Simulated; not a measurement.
**H_F (0) in a 80-atom cell of BaLiF3 (Pm-3m)**

Wanted: the geometry of H_F at charge 0 in BaLiF3 (Pm-3m), and the states that it brings. We take a cell of 80 host atoms with 1 F taken out and 1 H put in.

Calculated with an electronic-structure code; plane-wave PAW DFT, PBEsol; relaxation and single points of a defect supercell.

## Step 1: The structure

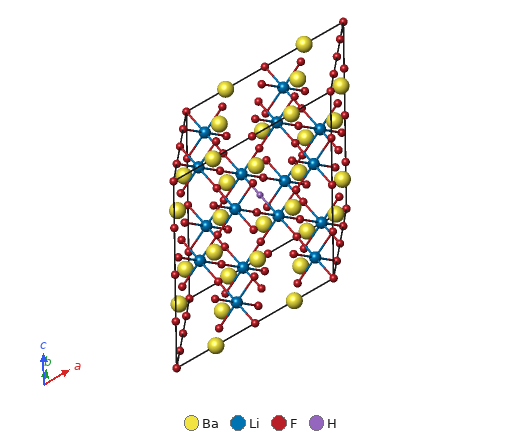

Start, viewed slightly off an axis; barium yellow, lithium blue, fluorine red, hydrogen purple. Some periodic images of atoms are drawn too.

The cell holds 80 atoms: 16 Ba, 16 Li, 47 F and 1 H. Cell: a = 11.197 Å, b = 11.197 Å, c = 11.197 Å, α = 60.0°, β = 60.0°, γ = 60.0°. It derives from BaLiF3 (space group Pm-3m). Nearest the centre at fractional (0.500, 0.250, 0.750): H55 at 0.00 Å, Li14 at 1.98 Å, Li53 at 1.98 Å, F49 at 2.80 Å, F40 at 2.80 Å, Ba41 at 2.80 Å, F58 at 2.80 Å, Ba71 at 2.80 Å.

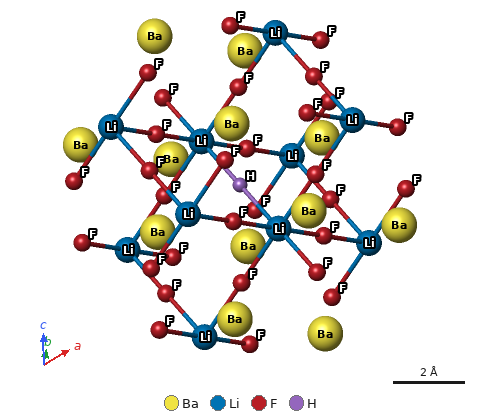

The atoms within 5 Å of the centre.

Coordinates:

```xyz
80
Lattice="0.0000 7.9172 7.9172 7.9172 0.0000 7.9172 7.9172 7.9172 0.0000" Properties=species:S:1:pos:R:3 pbc="T T T"
Ba    0.0000    0.0000    0.0000
Ba    3.9586    3.9586    3.9586
Li    1.9793    1.9793    1.9793
Li    5.9379    5.9379    5.9379
F     3.9586    1.9793    1.9793
F     0.0000    1.9793    1.9793
F     1.9793    1.9793    0.0000
F     1.9793    1.9793    3.9586
F     1.9793    0.0000    1.9793
F     1.9793    3.9586    1.9793
Ba    3.9586    3.9586    0.0000
Ba    7.9172    7.9172    3.9586
Li    5.9379    5.9379    1.9793
Li    9.8965    9.8965    5.9379
F     7.9172    5.9379    1.9793
F     3.9586    5.9379    1.9793
F     5.9379    5.9379    0.0000
F     5.9379    5.9379    3.9586
F     5.9379    3.9586    1.9793
F     5.9379    7.9172    1.9793
Ba    3.9586    0.0000    3.9586
Ba    7.9172    3.9586    7.9172
Li    5.9379    1.9793    5.9379
Li    9.8965    5.9379    9.8965
F     7.9172    1.9793    5.9379
F     3.9586    1.9793    5.9379
F     5.9379    1.9793    3.9586
F     5.9379    1.9793    7.9172
F     5.9379    0.0000    5.9379
F     5.9379    3.9586    5.9379
Ba    7.9172    3.9586    3.9586
Ba   11.8758    7.9172    7.9172
Li    9.8965    5.9379    5.9379
Li   13.8551    9.8965    9.8965
F    11.8758    5.9379    5.9379
F     7.9172    5.9379    5.9379
F     9.8965    5.9379    3.9586
F     9.8965    5.9379    7.9172
F     9.8965    3.9586    5.9379
F     9.8965    7.9172    5.9379
Ba    0.0000    3.9586    3.9586
Ba    3.9586    7.9172    7.9172
Li    1.9793    5.9379    5.9379
Li    5.9379    9.8965    9.8965
F     3.9586    5.9379    5.9379
F     0.0000    5.9379    5.9379
F     1.9793    5.9379    3.9586
F     1.9793    5.9379    7.9172
F     1.9793    3.9586    5.9379
F     1.9793    7.9172    5.9379
Ba    3.9586    7.9172    3.9586
Ba    7.9172   11.8758    7.9172
Li    5.9379    9.8965    5.9379
Li    9.8965   13.8551    9.8965
H     7.9172    9.8965    5.9379
F     3.9586    9.8965    5.9379
F     5.9379    9.8965    3.9586
F     5.9379    9.8965    7.9172
F     5.9379    7.9172    5.9379
F     5.9379   11.8758    5.9379
Ba    3.9586    3.9586    7.9172
Ba    7.9172    7.9172   11.8758
Li    5.9379    5.9379    9.8965
Li    9.8965    9.8965   13.8551
F     7.9172    5.9379    9.8965
F     3.9586    5.9379    9.8965
F     5.9379    5.9379    7.9172
F     5.9379    5.9379   11.8758
F     5.9379    3.9586    9.8965
F     5.9379    7.9172    9.8965
Ba    7.9172    7.9172    7.9172
Ba   11.8758   11.8758   11.8758
Li    9.8965    9.8965    9.8965
Li   13.8551   13.8551   13.8551
F    11.8758    9.8965    9.8965
F     7.9172    9.8965    9.8965
F     9.8965    9.8965    7.9172
F     9.8965    9.8965   11.8758
F     9.8965    7.9172    9.8965
F     9.8965   11.8758    9.8965
```

Known beforehand: the electronic dielectric constant, 2.69, and the static one, 15.66, from a response run on this crystal (DFPT, PBEsol) at that run's own cell.

The cell's shortest repeat is 11.2 Å.

## Step 2: Relaxing the atoms, PBEsol

Each atom starts 0.05 Å or so off its site in a random direction: a symmetric start keeps its symmetry, and would miss off-centre moves and Jahn–Teller distortions. Forces are taken at one point at (¼, ¼, ¼).

Contents of q0.relax/input.yaml:

```yaml
crystal:
  lattice:
    - [0.0, 3.95861044, 3.95861044]
    - [3.95861044, 0.0, 3.95861044]
    - [3.95861044, 3.95861044, 0.0]
  atoms:
    - { symbol: Ba, position: [0.0, 0.0, 0.0] }
    - { symbol: Ba, position: [0.5, 0.5, 0.5] }
    - { symbol: Li, position: [0.25, 0.25, 0.25] }
    - { symbol: Li, position: [0.75, 0.75, 0.75] }
    - { symbol: F, position: [0.0, 0.5, 0.5] }
    - { symbol: F, position: [0.5, 0.0, 0.0] }
    - { symbol: F, position: [0.0, 0.0, 0.5] }
    - { symbol: F, position: [0.5, 0.5, 0.0] }
    - { symbol: F, position: [0.0, 0.5, 0.0] }
    - { symbol: F, position: [0.5, 0.0, 0.5] }
  supercell: [2, 2, 2]
  defects: [{ substitution: { at: 54, symbol: H } }]
basis:
  ecutwfc: 420
  xc_grid: 2
hamiltonian:
  xc: pbesol
kpoints:
  mp_grid: { grid: [1, 1, 1], shift: [0.25, 0.25, 0.25] }
scf:
  occupations: { method: fixed }
  max_iter: 80
output:
  forces: true
  charged_corrections: { epsilon: 2.69, static_epsilon: 15.66 }
relax:
  f_tol: 0.02
  max_steps: 80
  random_displacement: { amplitude: 0.05, seed: 3133 }
checkpoint:
  write: "../q0.relax.run"
  compress: false
  write_wavefunctions: true
  write_every: 100000
```

Command:

```console
> dft run input.yaml --threads 4 --pin off --max-ram 7536MiB --backend cpu --events-out ev --progress --plain --runs-dir out
```

Numbers of over 12 decimals in the logs are rounded to 6 here.

The log of the run:

```text
[... repeated set-up lines and file paths are left out, and long positions are rounded to six places ...]
Engine: dft, aarch64-unknown-linux-gnu
Pseudopotentials: kind: paw
Pseudopotential: Ba, paw, valence charge 10, recommended cutoff 420 eV (normal), Ba.paw
Pseudopotential: Li, paw, valence charge 3, recommended cutoff 420 eV (normal), Li.paw
Pseudopotential: F, paw, valence charge 7, recommended cutoff 420 eV (normal), F.paw
Pseudopotential: H, paw, valence charge 1, recommended cutoff 420 eV (normal), H.paw
Functional definition: PBEsol
  exchange = pbesol_x
  correlation = pbesol_c
Crystal: 80 atoms, lattice volume = 992.541 Å³
Basis set: ecut = 420 eV, 19579 PW (Γ), exchange–correlation on 150×150×150 points (8 copies of the dense FFT grid, shifted against one another)
Bands: 349, of which v1, the nominal top of the filled ones, is band 269 counted from 1 (268 counted from 0)
Symmetry: 1 space group operations
k-points: 1
Non-local potential: Ba, projectors of the file, l = 0: 3, l = 1: 2, l = 2: 2, l = 3: 2
Non-local potential: Li, projectors of the file, l = 0: 3, l = 1: 2, l = 2: 1
Non-local potential: F, projectors of the file, l = 0: 2, l = 1: 2, l = 2: 1
Non-local potential: H, projectors of the file, l = 0: 2, l = 1: 1
PAW form: soft (Blöchl's): semilocal exchange-correlation on the pseudo side does not see the compensation charge
PAW frozen core: Ba, regenerated for the run's functional, and the local potential with it (the file was generated under x = pbe(κ = 0.804, μ = 0.219515), c = pbe(β = 0.066725))
PAW frozen core: F, regenerated for the run's functional, and the local potential with it (the file was generated under x = pbe(κ = 0.804, μ = 0.219515), c = pbe(β = 0.066725))
PAW one-centre angular grid: Ba, 194 points (default); XC on 64 Gauss nodes
PAW one-centre angular grid: Li, 110 points (default); XC on 64 Gauss nodes
PAW one-centre angular grid: F, 110 points (default); XC on 64 Gauss nodes
PAW one-centre angular grid: H, 110 points (default); XC on 64 Gauss nodes
Initial density: superposition of atomic densities (neutral atoms: chi_scale 0, normalization atom), corrected by the library's trained network
Initial wavefunctions: pseudopotential atomic-orbital guess
Functional: x = pbesol(κ = 0.804, μ = 0.123457), c = pbesol(β = 0.046)
SCF iter   1: F=—  HF=-134831.243454 eV  |F-HF|=—  |Δ(HF+E_count)|=         —  Δρ=1.48e-2  dr2=1.37e0  ethr=1.77e-3  ⟨swp⟩=5.0  Hψ=1108  notcnv=0  defer=78
preconditioner: auto → Resta (q_TF=auto, 2.464 Å⁻¹)  ε∞=3.3  [insulator: Δε(μ)=4.603 eV  Ē_g=17.410 eV  n_scr=258 (ndim 8)  ℏωp=26.5 eV  f_vac=0.000  ε∞_Penn≈3.3]
SCF iter   2: F=—  HF=-134830.842225 eV  |F-HF|=—  |Δ(HF+E_count)|=   4.01e-1  Δρ=2.96e-3  dr2=3.29e-2  ethr=2.56e-4  ⟨swp⟩=4.0  Hψ=586  notcnv=0  defer=78
SCF iter   3: F=—  HF=-134830.835164 eV  |F-HF|=—  |Δ(HF+E_count)|=   7.06e-3  Δρ=1.03e-3  dr2=6.40e-3  ethr=6.11e-6  ⟨swp⟩=2.0  Hψ=503  notcnv=0  defer=78
SCF iter   4: F=—  HF=-134830.837241 eV  |F-HF|=—  |Δ(HF+E_count)|=   2.08e-3  Δρ=1.83e-4  dr2=2.94e-4  ethr=1.19e-6  ⟨swp⟩=2.0  Hψ=544  notcnv=0  defer=78
SCF iter   5: F=—  HF=-134830.837383 eV  |F-HF|=—  |Δ(HF+E_count)|=   1.42e-4  Δρ=1.05e-4  dr2=6.15e-5  ethr=5.47e-8  ⟨swp⟩=2.0  Hψ=510  notcnv=0  defer=78
SCF iter   6: F=-134830.837370 eV  HF=-134830.837369 eV  |F-HF|=7.75e-7  |Δ(HF+E_count)|=   1.33e-5  Δρ=2.00e-5  dr2=2.27e-6  ethr=1.86e-9  ⟨swp⟩=2.0  Hψ=1164  notcnv=0
SCF 1 converged in 6 iterations: F = -134830.837370 eV  dr2 = 2.27e-6
  greatest PAW one-centre occupation: 1.000 electrons in one spin orbital (limit 2), on the Li atom at site 72 (counted from 0), in its partial waves of l = 0
relax step   1: F+E_penalty+E_count = -134830.83737023 eV  Δ(F+E_penalty+E_count) = +0.000e0 eV  max|allowed force component| = 4.358e-1 eV/Å  Δτ_max = 0.0000 Å  (6 SCF iters, dr2 threshold 1.00e-5 eV, accepted)
[... the SCF cycles and remarks between the steps are left out from here to the last step ...]
relax step   2: F+E_penalty+E_count = -134830.55114156 eV  Δ(F+E_penalty+E_count) = +2.862e-1 eV  max|allowed force component| = 1.151e0 eV/Å  Δτ_max = 0.1946 Å  (7 SCF iters, dr2 threshold 1.19e-5 eV, rejected (line search))
relax step   3: F+E_penalty+E_count = -134831.27420076 eV  Δ(F+E_penalty+E_count) = -4.368e-1 eV  max|allowed force component| = 4.722e-2 eV/Å  Δτ_max = 0.0718 Å  (8 SCF iters, accepted)
SCF iter   1: F=—  HF=-134831.277015 eV  |F-HF|=—  |Δ(HF+E_count)|=         —  Δρ=9.35e-4  dr2=4.43e-3  ethr=3.68e-5  ⟨swp⟩=5.0  Hψ=677  notcnv=0  defer=78
SCF iter   2: F=—  HF=-134831.276327 eV  |F-HF|=—  |Δ(HF+E_count)|=   6.87e-4  Δρ=4.72e-4  dr2=1.13e-3  ethr=8.24e-7  ⟨swp⟩=3.0  Hψ=501  notcnv=0  defer=78
SCF iter   3: F=—  HF=-134831.276187 eV  |F-HF|=—  |Δ(HF+E_count)|=   1.41e-4  Δρ=9.72e-5  dr2=6.30e-5  ethr=2.11e-7  ⟨swp⟩=2.0  Hψ=531  notcnv=0  defer=76
SCF iter   4: F=—  HF=-134831.277383 eV  |F-HF|=—  |Δ(HF+E_count)|=   1.20e-3  Δρ=4.01e-5  dr2=1.08e-5  ethr=1.17e-8  ⟨swp⟩=2.0  Hψ=542  notcnv=0  defer=76
SCF iter   5: F=—  HF=-134831.277383 eV  |F-HF|=—  |Δ(HF+E_count)|=   7.43e-7  Δρ=1.11e-5  dr2=1.05e-6  ethr=2.01e-9  ⟨swp⟩=2.0  Hψ=531  notcnv=0  defer=76
SCF iter   6: F=-134831.277383 eV  HF=-134831.277383 eV  |F-HF|=3.10e-8  |Δ(HF+E_count)|=   8.49e-8  Δρ=3.01e-6  dr2=6.13e-8  ethr=1.86e-11  ⟨swp⟩=4.0  Hψ=1170  notcnv=0
SCF 4 converged in 6 iterations: F = -134831.277383 eV  dr2 = 6.13e-8
relax step   4: F+E_penalty+E_count = -134831.27738272 eV  Δ(F+E_penalty+E_count) = -3.182e-3 eV  max|allowed force component| = 9.306e-3 eV/Å  Δτ_max = 0.0189 Å  (6 SCF iters, accepted)
NSCF: frozen V_eff on 1 k-points
the band table was solved once a step of the walk had ended and its energy, with any forces and stress, was formed, with the checks that follow a solve (1564 applications of the Hamiltonian). They found nothing against the state; [...]
SCF converged after 6 iterations
Free energy (F): -134831.277383 eV
Harris-Foulkes:  -134831.277383 eV  (|F-HF|=3.10e-8)
Internal energy: -134831.277383 eV  (E = F + TS)
E sigma→0 (E₀):  -134831.277383 eV
Fermi energy:    7.091513 eV
--- Per-component energies (eV) ---
  E_band       = -2281.076927
  E_kinetic    = 12820.791932
  E_local      = -30021.787273  (includes V_loc(G=0)·N_el)
  E_nonlocal   = 3871.724427
  E_hartree    = 11080.688895
  E_xc         = -6599.574243
  E_vxc        = -7241.135467  (∫ρ·V_xc dr)
  E_paw        = -91662.640997  (= ΣΔE_a)
  E_vpaw       = -3872.134485  (= ΣTr[D̂ρ^β])
  E_aug_tail   = 0.095507  (compensation charges beyond the density's cutoff)
  E_ewald      = -34324.993366
  E_core_change = 4.417734  (= ΣΔE_core)
  E_smearing   = -0.000000  (= −TS)
  E_closure    = -0.000000  (closes the sum)
  Σ components = -134831.277383   (vs F -134831.277383, Δ=0.00e0)
--- Forces (eV/Å), atoms counted from 1 ---
  atom   1  Ba     0.00018513    -0.00006670    -0.00109944
  atom   2  Ba     0.00191114     0.00165942    -0.00136991
  [... 5 atoms left out ...]
  atom   8  F     -0.00073075     0.00103247     0.00265482
  [... 5 atoms left out ...]
  atom  14  Li     0.00784260    -0.00013779     0.00006342
  [... 26 atoms left out ...]
  atom  41  Ba     0.00036970     0.00280743    -0.00242703
  [... 7 atoms left out ...]
  atom  49  F     -0.00038294    -0.00194874    -0.00078930
  [... 2 atoms left out ...]
  atom  52  Ba    -0.00032773     0.00221039     0.00727600
  atom  53  Li    -0.00930625    -0.00083385     0.00076161
  [... 1 atom left out ...]
  atom  55  H     -0.00261107     0.00301498    -0.00216692
  [... 2 atoms left out ...]
  atom  58  F      0.00181702     0.00001107    -0.00170770
  [... 1 atom left out ...]
  atom  60  F      0.00090926    -0.00096278    -0.00104523
  [... 16 atoms left out ...]
  atom  77  F     -0.00082966    -0.00019369    -0.00255898
  [... 3 atoms left out ...]
  max |Σ_I F_I| component: 8.70e-5 eV/Å
--- Band table (eV) ---
  k-point 0: bands = ["-35.0467", "-35.0463", "-35.0458", "-35.0454", [... 341 left out ...] "16.0836", "16.2948", "16.3703", "16.3830"]
--- Relaxed structure (4 steps of the walk, 3 accepted, 0 SCFs on fresh bases) ---
  F+E_penalty+E_count = -134831.27738272 eV   max|allowed force component| = 9.306e-3 eV/Å
  atoms:
    - { symbol: Ba, position: [-0.000417, -4.651556791028825e-5, 0.000374] }
    - { symbol: Ba, position: [0.249520, 0.249758, 0.250603] }
    [... 5 atoms left out ...]
    - { symbol: F, position: [0.250032, 0.249895, -6.489639506973566e-5] }
    [... 5 atoms left out ...]
    - { symbol: Li, position: [0.373550, 0.375867, 0.876486] }
    [... 26 atoms left out ...]
    - { symbol: Ba, position: [0.499520, 0.000203, 0.000112] }
    [... 7 atoms left out ...]
    - { symbol: F, position: [0.499493, 0.249950, 1.1355197938434092e-5] }
    [... 2 atoms left out ...]
    - { symbol: Ba, position: [0.749098, 0.249766, 0.750607] }
    - { symbol: Li, position: [0.625475, 0.123865, 0.624542] }
    [... 1 atom left out ...]
    - { symbol: H, position: [0.499500, 0.249968, 0.750462] }
    [... 2 atoms left out ...]
    - { symbol: F, position: [0.749034, 0.249827, 0.501019] }
    [... 1 atom left out ...]
    - { symbol: F, position: [0.749085, 0.000405, 0.750368] }
    [... 16 atoms left out ...]
    - { symbol: F, position: [0.499598, 0.499286, 0.750528] }
    [... 3 atoms left out ...]
```

The job ended after 77 s (4 threads of Arm Neoverse V1, shared host; peak memory 2.1 GiB).

Relaxation path:

```tsv
step	energy less that of the first step (eV)	largest force component (eV/Å)
1	0.0000	0.4358
2	0.2862	1.1511
3	-0.4368	0.0472
4	-0.4400	0.0093
```

Relaxation step 2 was tried and not accepted.

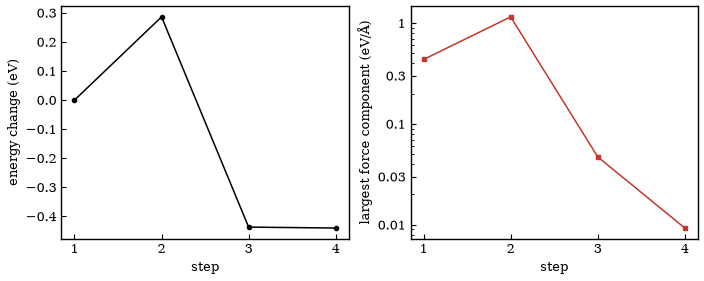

Energy and largest force along the relaxation.

The atoms that moved most (Å, from the sites as typed, ahead of the random displacement, the mean shift of all atoms taken out):

```tsv
atom	dx	dy	dz	length
Li14	0.016	0.000	0.000	0.016
Li53	-0.015	0.000	0.000	0.015
F40	-0.005	0.004	0.000	0.007
F59	0.005	0.004	0.000	0.007
F8	-0.004	-0.001	0.004	0.006
F60	0.004	-0.005	0.001	0.006
Ba71	0.000	0.004	-0.004	0.006
F58	0.004	0.000	-0.004	0.006
```

The largest force component ends at 0.0093 eV/Å, within the tolerance of 0.02 eV/Å. The energy fell by 0.44 eV, counted from the randomly displaced start.

Neighbours of H55 at the end:

```tsv
atom	distance (Å)
Li14	1.995
Li53	1.995
F40	2.792
Ba71	2.792
F77	2.792
F59	2.793
F8	2.793
F58	2.793
F49	2.794
Ba12	2.794
Ba52	2.794
F60	2.794
F57	2.795
Ba41	2.796
```

(Continued in part 2 of 2.)

[Logs are printed without paths, hosts, clocks, repeated set-up lines and the standing remarks that a program may print on its own settings, such as how far it seeks lower states.]

[Hosts, paths, dates, database ids (printed as entryN), source tags and the programs' standing remarks are cut or masked in the printed files.]

[A defect's name tells the site on which it was built; relaxed atoms can leave that site.]

[For some hosts the program warned that the k-mesh of the response run may be too coarse for force constants and the static dielectric constant; such warnings are not shown here.]
